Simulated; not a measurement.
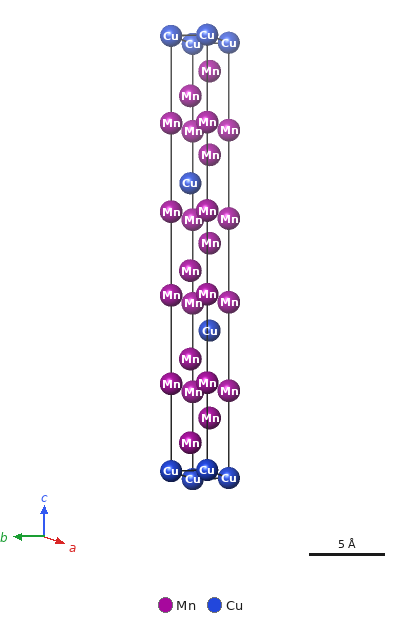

**Figure 1.** The input geometry (spheres-only view of the cell 3 times as large as that of the calculation, set on its symmetry axes, seen at an oblique angle). An atom can appear more than once, as a periodic image.

**Run report: Mn4Cu, geometry relaxation (part 1 of 2)**

Mn4Cu (R-3m, 5 atoms in the cell), computed with DFT PBEsol, scalar-relativistic, plane waves, PAW, no spin polarisation.

The structure derives from a Materials Project entry.

**The input**
```yaml
crystal:
  lattice:
    - [1.2249940393, 0.7072506383, 10.1770645947]
    - [-1.2249940393, 0.7072506383, 10.1770645947]
    - [0.0, -1.4145012767, 10.1770645947]
  atoms:
    - { symbol: Mn, position: [0.5961955254, 0.5961955254, 0.5961955254] }
    - { symbol: Mn, position: [0.2006741709, 0.2006741709, 0.2006741709] }
    - { symbol: Mn, position: [0.7993258291, 0.7993258291, 0.7993258291] }
    - { symbol: Mn, position: [0.4038044746, 0.4038044746, 0.4038044746] }
    - { symbol: Cu, position: [0.0, 0.0, 0.0] }
basis:
  ecutwfc: 420
kpoints:
  mp_grid: { grid: [18, 18, 18] }
hamiltonian:
  xc: pbesol
scf:
  occupations: { method: gaussian, width: 0.1 }
output:
  forces: true
  stress: true
  eigenvalues: true
  write_density: true
  write_potential: true
  elf: true
  volumetric_format: npy
relax:
  adjacent_minimum: "off"
  f_tol: 0.005
  max_steps: 80
  cell: { stress_tol: 0.05 }
```

Machine: 2 threads of AMD EPYC (Zen 5), 32 GiB of memory available, shared host.

Run as:
```bash
dft run input.yaml --threads 2 --pin off --max-ram 5120MiB --backend cpu --events-out ev --progress --plain --runs-dir out
```

**Output**
```
basis.fft_grid_basis auto: the FFT boxes are laid along the combinations [[1, -1, 0], [0, 1, 0], [0, -1, 1]] of the cell's own vectors, 2.450, 10.275 and 2.450 Å long. The dense box has 18×72×18 points. Along the cell's own vectors, as sized, it would have 72×72×72, 16.00 times as many. Of the 12 symmetry operations that the crystal satisfies within crystal.symmetry.tolerance (time reversal apart; of a slab, those that keep its plane) the dense box along the cell's own vectors carries 12, and the one as laid loses 8 of those. basis.fft_grid_basis: typed keeps the cell's own vectors: state it where this run's energies or levels are differenced outside the engine with another run's, or held beside a run that keeps those vectors. Those combinations have planes normal to reciprocal vector 3, as the cell's own vectors have. Each planar average written beside output.write_density, output.write_potential has a row for each plane of the box: 18. The volumetric files lie along those combinations, not along the cell's own vectors: a cube or XSF file states them, and fields.json those of NumPy files.
Engine: dft, x86_64-unknown-linux-gnu
Pseudopotentials: kind: paw
Pseudopotential: Mn, paw, valence charge 15, recommended cutoff 420 eV (normal), Mn.paw
Pseudopotential: Cu, paw, valence charge 19, recommended cutoff 420 eV (normal), Cu.paw
Functional definition: PBEsol
  exchange = pbesol_x
  correlation = pbesol_c
Crystal: 5 atoms, lattice volume = 52.903 Å³
Basis set: ecut = 420 eV, 989 PW (Γ), FFT grids on a1−a2, a2, −a2+a3, exchange–correlation on 36×144×36 points (8 copies of the dense FFT grid, shifted against one another)
Bands: 48, of which v1, the nominal top of the filled ones, is band 40 counted from 1 (39 counted from 0)
Symmetry: 12 space group operations
Space group: R-3m (ITA 166), of the structure as read, at distance tolerance 3.8e-5 Å
k-points: 580 of 5832
Non-local potential: Mn, projectors of the file, l = 0: 3, l = 1: 2, l = 2: 3, l = 3: 1
Non-local potential: Cu, projectors of the file, l = 0: 3, l = 1: 2, l = 2: 3, l = 3: 1
PAW form: soft (Blöchl's): semilocal exchange-correlation on the pseudo side does not see the compensation charge
PAW frozen core: Mn, regenerated for the run's functional, and the local potential with it (the file was generated under x = pbe(κ = 0.804, μ = 0.2195149727645171), c = pbe(β = 0.06672455060314922))
PAW frozen core: Cu, regenerated for the run's functional, and the local potential with it (the file was generated under x = pbe(κ = 0.804, μ = 0.2195149727645171), c = pbe(β = 0.06672455060314922))
PAW one-centre angular grid: Mn, 590 points (default); XC on 64 Gauss nodes
PAW one-centre angular grid: Cu, 590 points (default); XC on 64 Gauss nodes
Initial density: superposition of atomic densities (neutral atoms: chi_scale 0, normalization atom), corrected by the library's trained network
Initial wavefunctions: pseudopotential atomic-orbital guess
Functional: x = pbesol(κ = 0.804, μ = 0.12345679012345678), c = pbesol(β = 0.046)
SCF iter   1: F=—  HF=-22063.485604 eV  |F-HF|=—  |Δ(HF+E_count)|=         —  Δρ=4.87e-2  dr2=3.75e0  ethr=1.77e-3  ⟨swp⟩=4.3  Hψ=82810  notcnv=0
preconditioner: auto → none  [metal: Δε(μ)=0.003 eV  Ē_g=4.202 eV  σ=0.100 eV  W_gap=0.02  n_scr=8 (ndim 8)  ℏωp=31.9 eV  f_vac=0.000  D(μ)=5.51/eV (n_scr^D=74)  sad-step TF]
SCF iter   2: F=—  HF=-22063.464148 eV  |F-HF|=—  |Δ(HF+E_count)|=   2.15e-2  Δρ=5.04e-2  dr2=4.39e0  ethr=1.77e-3  ⟨swp⟩=2.0  Hψ=36085  notcnv=0  defer=939
SCF iter   3: F=—  HF=-22063.404512 eV  |F-HF|=—  |Δ(HF+E_count)|=   5.96e-2  Δρ=2.35e-2  dr2=6.73e-1  ethr=1.77e-3  ⟨swp⟩=2.0  Hψ=29409  notcnv=0  defer=939
SCF iter   4: F=—  HF=-22063.391705 eV  |F-HF|=—  |Δ(HF+E_count)|=   1.28e-2  Δρ=4.29e-3  dr2=2.23e-2  ethr=8.52e-4  ⟨swp⟩=2.0  Hψ=33442  notcnv=0  defer=890
SCF iter   5: F=—  HF=-22063.391741 eV  |F-HF|=—  |Δ(HF+E_count)|=   3.54e-5  Δρ=2.77e-3  dr2=3.77e-3  ethr=2.82e-5  ⟨swp⟩=2.0  Hψ=45710  notcnv=0  defer=891
SCF iter   6: F=—  HF=-22063.391311 eV  |F-HF|=—  |Δ(HF+E_count)|=   4.30e-4  Δρ=4.84e-4  dr2=8.70e-5  ethr=4.78e-6  ⟨swp⟩=2.0  Hψ=43629  notcnv=0  defer=867
SCF iter   7: F=—  HF=-22063.391330 eV  |F-HF|=—  |Δ(HF+E_count)|=   1.92e-5  Δρ=1.67e-4  dr2=9.77e-6  ethr=1.10e-7  ⟨swp⟩=2.2  Hψ=41147  notcnv=0  defer=863
SCF iter   8: F=—  HF=-22063.391329 eV  |F-HF|=—  |Δ(HF+E_count)|=   1.70e-6  Δρ=5.40e-5  dr2=1.96e-6  ethr=1.24e-8  ⟨swp⟩=2.0  Hψ=38562  notcnv=0  defer=863
SCF iter   9: F=-22063.391328 eV  HF=-22063.391328 eV  |F-HF|=8.44e-8  |Δ(HF+E_count)|=   6.12e-7  Δρ=1.04e-5  dr2=9.10e-8  ethr=1.27e-10  ⟨swp⟩=11.9  Hψ=207864  notcnv=0
the search or the solves at the SCF's close seem to have found levels that the self-consistency loop had missed (the run counts 1). By its estimate they hold under 1e-12 electrons; where the run keeps them, the occupations were computed again with them
SCF 1 converged in 9 iterations: F = -22063.391328 eV  dr2 = 9.10e-8
  greatest PAW one-centre occupation: 1.000 electrons in one spin orbital (limit 2), on the Cu atom at site 4 (counted from 0), in its partial waves of l = 0
relax step   1: F+E_penalty+E_count = -22063.39132790 eV  Δ(F+E_penalty+E_count) = +0.000e0 eV  max|allowed force component| = 1.364e-2 eV/Å  Δτ_max = 0.0000 Å  P = +0.065 GPa  Ω = 52.903 Å³  (9 SCF iters, dr2 threshold 1.00e-7 eV, accepted)
Crystal: 5 atoms, lattice volume = 52.909 Å³
Basis set: ecut = 420 eV, 987 PW (Γ), FFT grids on a1−a2, a2, −a2+a3, exchange–correlation on 36×144×36 points (8 copies of the dense FFT grid, shifted against one another)
Initial density: handed on by an earlier stage of this run
Initial wavefunctions: those handed on with the density
iter 1 solved again at ethr=5.49e-7 eV; its pass at ethr=3.10e-3 eV (dr2=4.34e-4 eV) is discarded
SCF iter   1: F=—  HF=-22063.391392 eV  |F-HF|=—  |Δ(HF+E_count)|=         —  Δρ=5.05e-4  dr2=4.33e-4  ethr=5.49e-7  ⟨swp⟩=1.2  Hψ=81113  notcnv=0
preconditioner: auto → none  [metal: Δε(μ)=0.001 eV  Ē_g=4.190 eV  σ=0.100 eV  W_gap=0.01  n_scr=8 (ndim 8)  ℏωp=31.9 eV  f_vac=0.000  D(μ)=5.92/eV (n_scr^D=80)]
SCF iter   2: F=—  HF=-22063.391400 eV  |F-HF|=—  |Δ(HF+E_count)|=   7.28e-6  Δρ=2.52e-4  dr2=7.35e-5  ethr=5.48e-7  ⟨swp⟩=1.0  Hψ=27840  notcnv=0
SCF iter   3: F=—  HF=-22063.391383 eV  |F-HF|=—  |Δ(HF+E_count)|=   1.62e-5  Δρ=6.38e-5  dr2=1.54e-5  ethr=9.31e-8  ⟨swp⟩=1.1  Hψ=27898  notcnv=0
SCF iter   4: F=—  HF=-22063.391382 eV  |F-HF|=—  |Δ(HF+E_count)|=   9.74e-7  Δρ=3.03e-5  dr2=3.68e-7  ethr=1.95e-8  ⟨swp⟩=2.2  Hψ=39678  notcnv=0
iter 5 did not close the SCF: its close was put off for the readings that it lacked (scf_convergence_deferred on its scf_iter line)
SCF iter   5: F=-22063.391382 eV  HF=-22063.391382 eV  |F-HF|=2.04e-8  |Δ(HF+E_count)|=   5.28e-8  Δρ=7.78e-6  dr2=2.37e-8  ethr=4.66e-10  ⟨swp⟩=2.0  Hψ=45932  notcnv=0
SCF iter   6: F=-22063.391382 eV  HF=-22063.391382 eV  |F-HF|=1.03e-9  |Δ(HF+E_count)|=   3.26e-9  Δρ=3.02e-6  dr2=1.35e-9  ethr=3.00e-11  ⟨swp⟩=6.1  Hψ=171733  notcnv=0
SCF 2 converged in 6 iterations: F = -22063.391382 eV  dr2 = 1.35e-9
relax step   2: F+E_penalty+E_count = -22063.39138240 eV  Δ(F+E_penalty+E_count) = -5.450e-5 eV  max|allowed force component| = 9.489e-3 eV/Å  Δτ_max = 0.0004 Å  P = +0.025 GPa  Ω = 52.909 Å³  energy of the carried Pulay correction = -2.156e-6 eV  (6 SCF iters, dr2 threshold 1.49e-7 eV, accepted)
Crystal: 5 atoms, lattice volume = 52.912 Å³
iter 1 solved again at ethr=4.94e-7 eV; its pass at ethr=3.10e-3 eV (dr2=3.90e-4 eV) is discarded
SCF iter   1: F=—  HF=-22063.391420 eV  |F-HF|=—  |Δ(HF+E_count)|=         —  Δρ=5.29e-4  dr2=3.90e-4  ethr=4.94e-7  ⟨swp⟩=1.3  Hψ=81277  notcnv=0
preconditioner: auto → none  [metal: Δε(μ)=0.000 eV  Ē_g=4.189 eV  σ=0.100 eV  W_gap=0.00  n_scr=8 (ndim 8)  ℏωp=31.9 eV  f_vac=0.000  D(μ)=5.92/eV (n_scr^D=80)]
SCF iter   2: F=—  HF=-22063.391424 eV  |F-HF|=—  |Δ(HF+E_count)|=   4.18e-6  Δρ=2.59e-4  dr2=7.63e-5  ethr=4.93e-7  ⟨swp⟩=1.0  Hψ=27840  notcnv=0
SCF iter   3: F=—  HF=-22063.391422 eV  |F-HF|=—  |Δ(HF+E_count)|=   2.11e-6  Δρ=6.93e-5  dr2=1.37e-5  ethr=9.66e-8  ⟨swp⟩=1.2  Hψ=28109  notcnv=0
SCF iter   4: F=—  HF=-22063.391405 eV  |F-HF|=—  |Δ(HF+E_count)|=   1.66e-5  Δρ=2.73e-5  dr2=4.86e-7  ethr=1.74e-8  ⟨swp⟩=1.9  Hψ=33485  notcnv=0
iter 5 did not close the SCF: its close was put off for the readings that it lacked (scf_convergence_deferred on its scf_iter line)
SCF iter   5: F=-22063.391405 eV  HF=-22063.391405 eV  |F-HF|=3.84e-8  |Δ(HF+E_count)|=   3.09e-8  Δρ=6.45e-6  dr2=4.16e-8  ethr=6.15e-10  ⟨swp⟩=2.0  Hψ=39329  notcnv=0
SCF iter   6: F=-22063.391405 eV  HF=-22063.391405 eV  |F-HF|=9.42e-9  |Δ(HF+E_count)|=   1.74e-9  Δρ=3.84e-6  dr2=9.58e-9  ethr=5.26e-11  ⟨swp⟩=6.3  Hψ=175421  notcnv=0
SCF 3 converged in 6 iterations: F = -22063.391405 eV  dr2 = 9.58e-9
relax step   3: F+E_penalty+E_count = -22063.39140527 eV  Δ(F+E_penalty+E_count) = -2.287e-5 eV  max|allowed force component| = 2.892e-4 eV/Å  Δτ_max = 0.0006 Å  P = +0.013 GPa  Ω = 52.912 Å³  energy of the carried Pulay correction = -3.152e-6 eV  (6 SCF iters, dr2 threshold 4.79e-8 eV, accepted)
Initial wavefunctions: pseudopotential atomic-orbital guess (no wavefunctions were taken with the density)
iter 1 solved again at ethr=2.21e-8 eV; its pass at ethr=3.10e-3 eV (dr2=1.74e-5 eV) is discarded
SCF iter   1: F=—  HF=-22063.391408 eV  |F-HF|=—  |Δ(HF+E_count)|=         —  Δρ=4.04e-6  dr2=9.44e-9  ethr=2.21e-8  ⟨swp⟩=4.0  Hψ=167578  notcnv=0
preconditioner: auto → none  [metal: Δε(μ)=0.000 eV  Ē_g=4.190 eV  σ=0.100 eV  W_gap=0.00  n_scr=8 (ndim 8)  ℏωp=31.9 eV  f_vac=0.000  D(μ)=5.93/eV (n_scr^D=80)]
SCF iter   2: F=—  HF=-22063.391410 eV  |F-HF|=—  |Δ(HF+E_count)|=   1.78e-6  Δρ=2.78e-6  dr2=6.24e-9  ethr=1.19e-11  ⟨swp⟩=2.9  Hψ=59572  notcnv=0
SCF iter   3: F=—  HF=-22063.391410 eV  |F-HF|=—  |Δ(HF+E_count)|=   1.31e-9  Δρ=1.03e-6  dr2=1.63e-10  ethr=7.90e-12  ⟨swp⟩=2.0  Hψ=38944  notcnv=0
iter 4 did not close the SCF: its close was put off for the readings that it lacked (scf_convergence_deferred on its scf_iter line)
SCF iter   4: F=-22063.391410 eV  HF=-22063.391410 eV  |F-HF|=2.18e-11  |Δ(HF+E_count)|=  1.09e-11  Δρ=1.48e-7  dr2=2.29e-11  ethr=1.00e-12  ⟨swp⟩=1.0  Hψ=27840  notcnv=0
iter 5 did not close the SCF: its close was put off for the readings that it lacked (scf_convergence_deferred on its scf_iter line)
SCF iter   5: F=-22063.391410 eV  HF=-22063.391410 eV  |F-HF|=3.64e-12  |Δ(HF+E_count)|=  7.28e-12  Δρ=8.59e-8  dr2=5.13e-12  ethr=1.00e-12  ⟨swp⟩=1.0  Hψ=27840  notcnv=0
iter 6 did not close the SCF: its close was put off for the readings that it lacked (scf_convergence_deferred on its scf_iter line)
SCF iter   6: F=-22063.391410 eV  HF=-22063.391410 eV  |F-HF|=3.64e-12  |Δ(HF+E_count)|=    0.00e0  Δρ=3.47e-8  dr2=1.58e-12  ethr=1.00e-12  ⟨swp⟩=1.0  Hψ=27840  notcnv=0
iter 7 did not close the SCF: its close was put off for the readings that it lacked (scf_convergence_deferred on its scf_iter line)
SCF iter   7: F=-22063.391410 eV  HF=-22063.391410 eV  |F-HF|=0.00e0  |Δ(HF+E_count)|=    0.00e0  Δρ=4.02e-9  dr2=2.46e-14  ethr=1.00e-12  ⟨swp⟩=1.0  Hψ=27840  notcnv=0
SCF iter   8: F=-22063.391410 eV  HF=-22063.391410 eV  |F-HF|=0.00e0  |Δ(HF+E_count)|=  7.28e-12  Δρ=1.63e-9  dr2=1.98e-15  ethr=1.00e-12  ⟨swp⟩=3.1  Hψ=90639  notcnv=0
SCF 4 converged in 8 iterations: F = -22063.391410 eV  dr2 = 1.98e-15
relax step   4: F+E_penalty+E_count = -22063.39140975 eV  Δ(F+E_penalty+E_count) = -4.482e-6 eV  max|allowed force component| = 3.009e-4 eV/Å  Δτ_max = 0.0000 Å  P = +0.013 GPa  Ω = 52.912 Å³  stress off target by 1.58e-2 GPa  SCF on the basis re-selected at this cell (its energy is not comparable with the rows above)  (8 SCF iters)
```

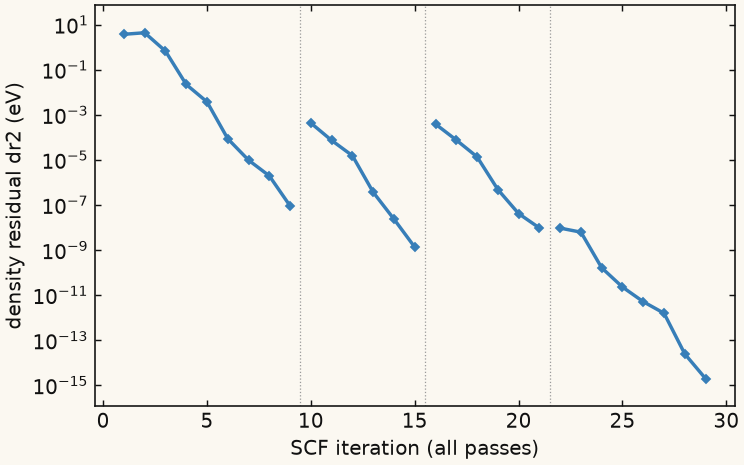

**Figure 2.** Convergence of the self-consistent field: density residual dr2 against the SCF iteration. The dotted lines part the SCF passes of the relaxation: geometry steps, rejected trials and re-solves on a re-selected basis. The passes take 9, 6, 6 and 8 iterations.
